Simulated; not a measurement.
## Single-point calculation, with input and output: GaP

- system: GaP (slab, 4 atoms in the cell)
- method: DFT, PBEsol, plane waves, PAW, PAW set soft_1, no spin polarisation

The structure derives from an entry of the Crystallography Open Database. Figures and captions count atoms from 1; the log counts them from 0 in places.

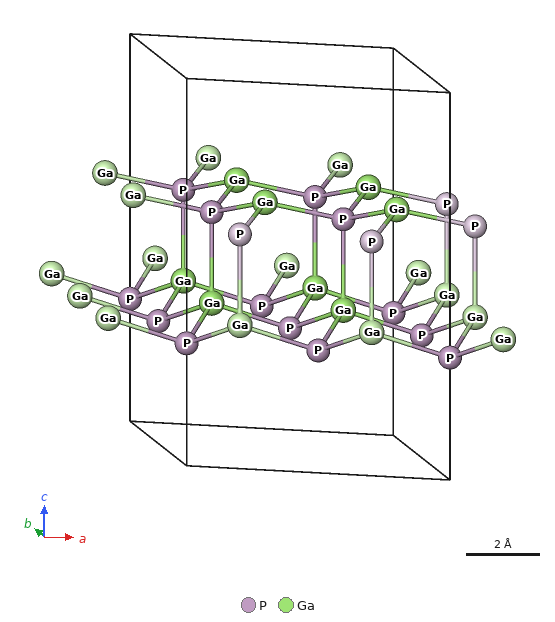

Figure 1. The structure (ball-and-stick view of the 2 × 2 repeat of the cell, with the vacuum cut short, seen slightly off an axis; neighbours outside the cell are drawn fainter). An atom can appear more than once, as a periodic image.

## The input
```yaml
crystal:
  lattice:
    - [3.8458659565, 0.0, 0.0]
    - [-1.9229329783, 3.3306176179, 0.0]
    - [0.0, 0.0, 20.8887347959]
  atoms:
    - { symbol: P, position: [0.0, 0.0, 0.1914907743] }
    - { symbol: Ga, position: [0.3333333333, 0.6666666667, 0.2290724713] }
    - { symbol: P, position: [0.3333333333, 0.6666666667, 0.3512942673] }
    - { symbol: Ga, position: [0.6666666667, 0.3333333333, 0.3776549836] }
kpoints:
  mp_grid: { grid: [9, 9, 1] }
hamiltonian:
  xc: pbesol
  pseudopotentials: { kind: paw, paw: { folder: soft_1 } }
scf:
  occupations: { method: gaussian, width: 0.05 }
  mixing: { algorithm: msr1, beta: 0.7 }
  n_extra_bands: 32
output:
  forces: true
  eigenvalues: true
efield:
  axis: 3
  dipole_correction: true
  ramp_width: 0.04
```

Machine: 1 thread of Intel Xeon (Granite Rapids), 32 GiB of memory available, shared host.

Run as:
```bash
dft run input.yaml --threads 1 --pin off --max-ram 3072MiB --backend cpu --events-out ev --progress --plain --runs-dir out
```

## What the program printed
```
Warning: [file] the record states the generating functional pbe (its physics header spells it `PBE`), which answers neither for hamiltonian.xc's functional nor for the pbesol family's — results may be inconsistent (PPs are generated against a specific XC)
Warning: [file] the record states the generating functional pbe (its physics header spells it `PBE`), which answers neither for hamiltonian.xc's functional nor for the pbesol family's — results may be inconsistent (PPs are generated against a specific XC)
scf.n_extra_bands = 32 over 18 filled bands (N_el = 36.0): the run solves 50 bands
Engine: dft, x86_64-unknown-linux-gnu
Pseudopotentials: kind: paw
Pseudopotential: P, paw, valence charge 5, recommended cutoff 420 eV (normal), [file]
Pseudopotential: Ga, paw, valence charge 13, recommended cutoff 420 eV (normal), [file]
Functional definition: PBEsol
  exchange = pbesol_x
  correlation = pbesol_c
Crystal: 4 atoms, lattice volume = 267.566 Å³
Basis set: ecut = 420 eV, 5193 PW (Γ), exchange–correlation on 54×54×288 points (8 copies of the dense FFT grid, shifted against one another)
Bands: 50, of which v1, the nominal top of the filled ones, is band 18 counted from 1 (17 counted from 0)
Symmetry: 6 space group operations
Space group: P3m1 (ITA 156), of the structure as read, at distance tolerance 6.4e-5 Å
k-points: 12 of 81 (time reversal used)
Non-local potential: P, projectors of the file, l = 0: 2, l = 1: 2, l = 2: 1
Non-local potential: Ga, projectors of the file, l = 0: 2, l = 1: 2, l = 2: 3, l = 3: 1
PAW form: soft (Blöchl's): semilocal exchange-correlation on the pseudo side does not see the compensation charge
PAW frozen core: P, regenerated for the run's functional, and the local potential with it (the file was generated under x = pbe(κ = 0.804, μ = 0.2195149727645171), c = pbe(β = 0.06672455060314922))
PAW frozen core: Ga, regenerated for the run's functional, and the local potential with it (the file was generated under x = pbe(κ = 0.804, μ = 0.2195149727645171), c = pbe(β = 0.06672455060314922))
PAW one-centre angular grid: P, 110 points (default); XC on 64 Gauss nodes
PAW one-centre angular grid: Ga, 590 points (default); XC on 64 Gauss nodes
Initial density: superposition of atomic densities (neutral atoms: chi_scale 0, normalization atom)
Initial wavefunctions: pseudopotential atomic-orbital guess
Functional: x = pbesol(κ = 0.804, μ = 0.12345679012345678), c = pbesol(β = 0.046)
SCF iter   1: F=—  HF=-8967.380917 eV  |F-HF|=—  |Δ(HF+E_count)|=         —  Δρ=2.67e-2  dr2=6.00e0  ethr=3.10e-3  p=-0.000 e·Å  D=-1.72e-6 V/Å  ΔV_dip=0.00 eV  dr2_dipole=1.48e0  V_vac-E_F(+/−)=6.01/6.01 eV  ⟨swp⟩=8.1  Hψ=3701  notcnv=0  defer=130
efield: sawtooth ramp at fractional position 0.7646 (placed from the atoms, in the widest stretch of the axis that holds none; the zero of the levels goes with the place), width 0.0400; the density the first Hamiltonian is built on has a dipole p = -0.000 e·Å; the dipole correction subtracts the counter field D = -1.72e-6 V/Å, which shifts the + side's vacuum level by +0.00 eV against the − side's; the planar-averaged density in the ramp window peaks in size at 3.6e-6 e/Å³
preconditioner: auto → Resta (q_TF=auto, 1.953 Å⁻¹)  ε∞=1.5  [insulator: Δε(μ)=2.049 eV  Ē_g=19.882 eV  σ=0.050 eV  W_gap=1.00  n_scr=30 (ndim 8)  ℏωp=13.6 eV  f_vac=0.619  D(μ)=0.00/eV (n_scr^D=0)  ε∞_Penn≈1.5  vacuum switching on, ρ_ref=2.9e-2 e/Å³]
SCF iter   2: F=—  HF=-8992.106723 eV  |F-HF|=—  |Δ(HF+E_count)|=    2.47e1  Δρ=7.49e-2  dr2=4.37e2  ethr=3.10e-3  p=1.056 e·Å  D=7.14e-1 V/Å  ΔV_dip=-14.92 eV  dr2_dipole=2.53e2  V_vac-E_F(+/−)=-2.23/12.69 eV  ⟨swp⟩=4.4  Hψ=1155  notcnv=0  defer=301  recentre
preconditioner: auto → LDOS  [insulator: Δε(μ)=0.202 eV  Ē_g=20.616 eV  σ=0.050 eV  W_gap=0.80  n_scr=30 (ndim 8)  ℏωp=13.6 eV  f_vac=0.634  D(μ)=2.36/eV (n_scr^D=8)  ε∞_Penn≈1.4  β=0.7 kept]
SCF iter   3: F=—  HF=-8967.002926 eV  |F-HF|=—  |Δ(HF+E_count)|=    2.51e1  Δρ=2.20e-2  dr2=4.11e0  ethr=3.10e-3  p=0.016 e·Å  D=1.08e-2 V/Å  ΔV_dip=-0.22 eV  dr2_dipole=1.06e0  V_vac-E_F(+/−)=5.76/5.99 eV  ⟨swp⟩=3.0  Hψ=1044  notcnv=0  defer=306
SCF iter   4: F=—  HF=-8966.524539 eV  |F-HF|=—  |Δ(HF+E_count)|=   4.78e-1  Δρ=1.47e-2  dr2=1.50e0  ethr=3.10e-3  p=0.080 e·Å  D=5.41e-2 V/Å  ΔV_dip=-1.13 eV  dr2_dipole=3.70e-1  V_vac-E_F(+/−)=4.85/5.98 eV  ⟨swp⟩=1.8  Hψ=726  notcnv=0  defer=312
SCF iter   5: F=—  HF=-8966.343414 eV  |F-HF|=—  |Δ(HF+E_count)|=   1.81e-1  Δρ=6.54e-3  dr2=1.38e0  ethr=3.10e-3  p=0.198 e·Å  D=1.34e-1 V/Å  ΔV_dip=-2.80 eV  dr2_dipole=4.68e-1  V_vac-E_F(+/−)=3.26/6.06 eV  ⟨swp⟩=3.0  Hψ=632  notcnv=0  defer=308
SCF iter   6: F=—  HF=-8966.302949 eV  |F-HF|=—  |Δ(HF+E_count)|=   4.05e-2  Δρ=2.53e-3  dr2=2.11e-1  ethr=3.10e-3  p=0.296 e·Å  D=2.00e-1 V/Å  ΔV_dip=-4.17 eV  dr2_dipole=1.10e-1  V_vac-E_F(+/−)=1.56/5.73 eV  ⟨swp⟩=1.9  Hψ=753  notcnv=0  defer=305
SCF iter   7: F=—  HF=-8966.289623 eV  |F-HF|=—  |Δ(HF+E_count)|=   1.33e-2  Δρ=1.58e-3  dr2=3.30e-2  ethr=5.86e-4  p=0.288 e·Å  D=1.94e-1 V/Å  ΔV_dip=-4.06 eV  dr2_dipole=1.07e-2  V_vac-E_F(+/−)=1.57/5.63 eV  ⟨swp⟩=2.0  Hψ=355  notcnv=0  defer=307
SCF iter   8: F=—  HF=-8966.276382 eV  |F-HF|=—  |Δ(HF+E_count)|=   1.32e-2  Δρ=7.42e-4  dr2=2.36e-2  ethr=9.16e-5  p=0.247 e·Å  D=1.67e-1 V/Å  ΔV_dip=-3.48 eV  dr2_dipole=1.55e-2  V_vac-E_F(+/−)=2.20/5.68 eV  ⟨swp⟩=2.8  Hψ=405  notcnv=0  defer=307
SCF iter   9: F=—  HF=-8966.269671 eV  |F-HF|=—  |Δ(HF+E_count)|=   6.71e-3  Δρ=3.13e-4  dr2=8.95e-4  ethr=6.57e-5  p=0.189 e·Å  D=1.28e-1 V/Å  ΔV_dip=-2.67 eV  dr2_dipole=1.03e-5  V_vac-E_F(+/−)=3.05/5.72 eV  ⟨swp⟩=2.9  Hψ=562  notcnv=0  defer=305
SCF iter  10: F=—  HF=-8966.269681 eV  |F-HF|=—  |Δ(HF+E_count)|=   1.03e-5  Δρ=1.29e-4  dr2=1.92e-4  ethr=2.49e-6  p=0.180 e·Å  D=1.22e-1 V/Å  ΔV_dip=-2.55 eV  dr2_dipole=3.47e-5  V_vac-E_F(+/−)=3.15/5.70 eV  ⟨swp⟩=3.0  Hψ=849  notcnv=0  defer=310
SCF iter  11: F=—  HF=-8966.269670 eV  |F-HF|=—  |Δ(HF+E_count)|=   1.07e-5  Δρ=6.42e-5  dr2=1.42e-5  ethr=5.33e-7  p=0.179 e·Å  D=1.21e-1 V/Å  ΔV_dip=-2.53 eV  dr2_dipole=2.46e-6  V_vac-E_F(+/−)=3.18/5.70 eV  ⟨swp⟩=2.2  Hψ=526  notcnv=0  defer=310
SCF iter  12: F=—  HF=-8966.269686 eV  |F-HF|=—  |Δ(HF+E_count)|=   1.61e-5  Δρ=1.26e-5  dr2=8.23e-7  ethr=3.93e-8  p=0.179 e·Å  D=1.21e-1 V/Å  ΔV_dip=-2.53 eV  dr2_dipole=4.61e-8  V_vac-E_F(+/−)=3.18/5.71 eV  ⟨swp⟩=2.1  Hψ=676  notcnv=0  defer=310
SCF iter  13: F=—  HF=-8966.269689 eV  |F-HF|=—  |Δ(HF+E_count)|=   3.07e-6  Δρ=5.65e-6  dr2=2.69e-7  ethr=2.29e-9  p=0.179 e·Å  D=1.21e-1 V/Å  ΔV_dip=-2.53 eV  dr2_dipole=3.33e-8  V_vac-E_F(+/−)=3.18/5.71 eV  ⟨swp⟩=2.0  Hψ=505  notcnv=0  defer=310
SCF iter  14: F=-8966.269690 eV  HF=-8966.269690 eV  |F-HF|=1.69e-8  |Δ(HF+E_count)|=   4.77e-7  Δρ=1.41e-6  dr2=1.00e-8  ethr=2.78e-10  p=0.179 e·Å  D=1.21e-1 V/Å  ΔV_dip=-2.53 eV  dr2_dipole=7.17e-10  V_vac-E_F(+/−)=3.18/5.71 eV  ⟨swp⟩=20.2  Hψ=5532  notcnv=0
SCF 1 converged in 14 iterations: F = -8966.269690 eV  dr2 = 1.00e-8
  greatest PAW one-centre occupation: 0.995 electrons in one spin orbital (limit 2), on the Ga atom at site 3 (counted from 0), in its partial waves of l = 2
```

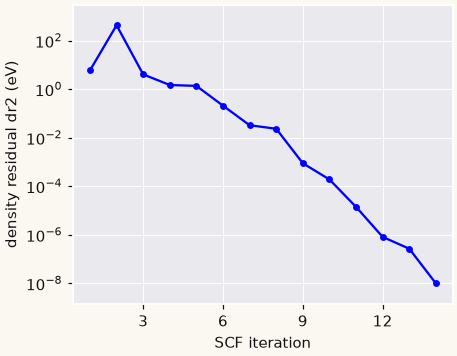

Figure 2. Convergence of the self-consistent field: density residual dr2 against the SCF iteration. The residual comes down, with one marked jump up, by a factor of about 70, at step 2.

```
SCF converged after 14 iterations
Free energy (F): -8966.269690 eV
Harris-Foulkes:  -8966.269690 eV  (|F-HF|=1.69e-8)
Internal energy: -8966.268730 eV  (E = F + TS)
E sigma→0 (E₀):  -8966.269210 eV
Entropy (-TS):   -0.000960 eV (-0.240 meV/atom)
Fermi energy:    -0.822081 eV
Dipole field:    D = 0.121042 V/Å  (p = 0.178980 e·Å, saw-weighted, corrected)
Work function:   Φ+ = 3.1774 eV   Φ− = 5.7058 eV
Levels:          The Fermi level and band energies are counted from a zero that moves with the ramp; work functions are not
--- Per-component energies (eV) ---
  E_band       = -420.068531
  E_kinetic    = 357.587254
  E_local      = -20001.973236  (includes V_loc(G=0)·N_el)
  E_nonlocal   = -120.656495
  E_hartree    = 10200.722980
  E_xc         = -268.064131
  E_vxc        = -231.540422  (∫ρ·V_xc dr)
  E_paw        = -4987.520365  (= ΣΔE_a)
  E_vpaw       = -824.048670  (= ΣTr[D̂ρ^β])
  E_aug_tail   = -0.000425  (compensation charges beyond the density's cutoff)
  E_efield     = 0.010832  (sawtooth field / dipole correction)
  E_vefield    = -0.880369  (∫n·V_field dr)
  E_ewald      = 5851.806704
  E_core_change = 1.818150  (= ΣΔE_core)
  E_smearing   = -0.000960  (= −TS)
  E_closure    = 0.000000  (closes the sum)
  Σ components = -8966.269690   (vs F -8966.269690, Δ=0.00e0)
--- Forces (eV/Å), atoms counted from 1 ---
  atom   1  P      0.00000000     0.00000000     0.79462928
  atom   2  Ga     0.00000000    -0.00000000    -0.79442123
  atom   3  P      0.00000000     0.00000000     0.00790883
  atom   4  Ga     0.00000000     0.00000000    -0.00809474
  max |Σ_I F_I| component: 2.21e-5 eV/Å
--- Band table (eV; the first three rows and the last of 12) ---
  k-point 0: bands = ["-16.9764", "-16.8722", "-16.8722", "-16.7965", "-16.7965", "-15.2894", "-15.1800", "-15.1800", "-15.1052", "-15.1052", "-13.9191", "-11.7582", "-6.3654", "-3.0131", "-3.0131", "-2.8449", "-0.8526", "-0.8526", "-0.4880", "0.3554", "1.7242", "2.2848", "2.2848", "2.6031", "3.8104", "4.0084", "4.0084", "4.3776", "5.1699", "5.8373", "6.6581", "7.4546", "7.8951", "7.8951", "8.1594", "9.0873", "9.3833", "9.3833", "9.7825", "11.0516", "11.5133", "11.7670", "11.7670", "12.4969", "12.8822", "12.8822", "14.0574", "15.0263", "15.0263", "15.0754"]
  k-point 1: bands = ["-16.9725", "-16.8749", "-16.8684", "-16.7984", "-16.7941", "-15.2842", "-15.1860", "-15.1786", "-15.1073", "-15.1015", "-13.7875", "-11.6243", "-6.3079", "-4.1272", "-3.2560", "-2.7389", "-1.7991", "-1.0805", "0.1476", "0.5930", "2.1205", "2.3907", "2.7537", "2.8074", "3.6875", "4.0062", "4.4249", "4.6432", "5.1859", "5.7153", "6.6642", "7.4108", "7.5629", "8.1632", "8.2690", "9.2054", "9.5712", "9.7878", "10.2411", "10.7380", "11.5015", "11.6869", "11.9064", "12.2936", "12.8548", "13.4209", "13.8469", "14.0192", "14.1467", "14.2812"]
  k-point 2: bands = ["-16.9677", "-16.8777", "-16.8604", "-16.8030", "-16.7863", "-15.2730", "-15.2000", "-15.1760", "-15.1122", "-15.0910", "-13.4043", "-11.2358", "-6.4860", "-5.4565", "-3.7572", "-3.6342", "-2.1140", "-1.5604", "0.0090", "0.6429", "2.3111", "2.9838", "3.3850", "3.6905", "3.8690", "4.3509", "4.9848", "5.2853", "5.6776", "5.9058", "6.5643", "7.3537", "7.4000", "8.3395", "8.5842", "9.4534", "9.6887", "10.0413", "10.4241", "11.0467", "11.3527", "11.8097", "11.9138", "11.9564", "12.5422", "12.9574", "13.1301", "13.4747", "13.5448", "13.9114"]
  k-point 11: bands = ["-16.9619", "-16.8698", "-16.8560", "-16.8033", "-16.7768", "-15.2497", "-15.2204", "-15.1819", "-15.1087", "-15.0799", "-11.8181", "-9.6723", "-8.8084", "-7.0312", "-6.2576", "-4.2244", "-3.6305", "-1.3938", "-0.7916", "2.1650", "2.7563", "3.6072", "4.4047", "5.1916", "5.5623", "5.9854", "6.2420", "6.4193", "6.4514", "7.2320", "7.2747", "7.4310", "7.8676", "8.2262", "8.2812", "8.4594", "8.8138", "9.2959", "9.6466", "9.8588", "9.8819", "9.9653", "10.1961", "11.7335", "11.7369", "11.9587", "12.0885", "12.1875", "12.6711", "13.0085"]
```

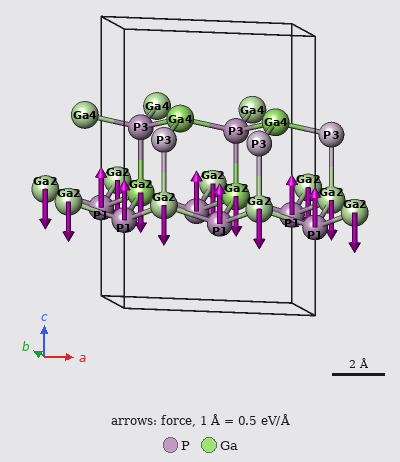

Figure 3. Forces on the atoms as pink arrows (ball-and-stick view of the 2 × 1 repeat of the cell, with the vacuum cut short, seen slightly off an axis; neighbours outside the cell are drawn fainter; atoms are numbered from 1 in the order of the input); the smallest are left out. The largest act on P1 (0.79 eV/Å); Ga2 (0.79 eV/Å). The geometry is not a stationary point of this energy.

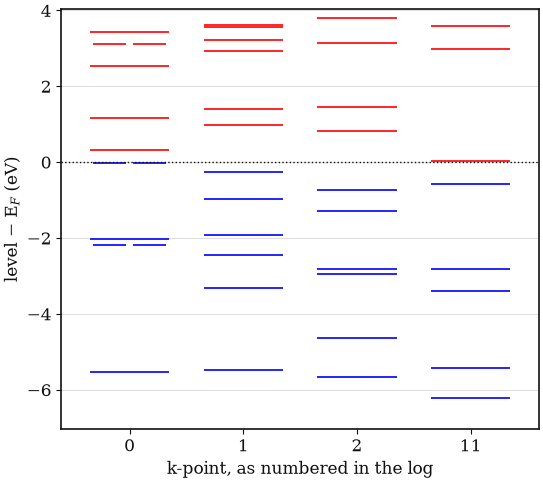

Figure 4. Kohn–Sham levels near the Fermi level (dotted) at the few k-points that the log prints; levels within 0.02 eV of each other stand side by side. Among these points the highest filled and lowest empty levels are 0.06 eV apart, which is the gap on the mesh.

## Summary

```csv
quantity,value
outcome,converged
electrons treated,36
free energy,−8966.2697 eV
Fermi energy,−0.822 eV
gap on the k-point mesh,0.06 eV
largest force (length of the vector),0.795 eV/Å
wall time,8.5 s
peak memory,0.54 GiB
```

## Notes

Settings chosen away from the usual ones: scf.mixing.algorithm set to msr1; scf.mixing.beta set to 0.7; scf.n_extra_bands set to 32; basis.ecutwfc removed. Notes on the run: the PAW datasets were made with another functional.
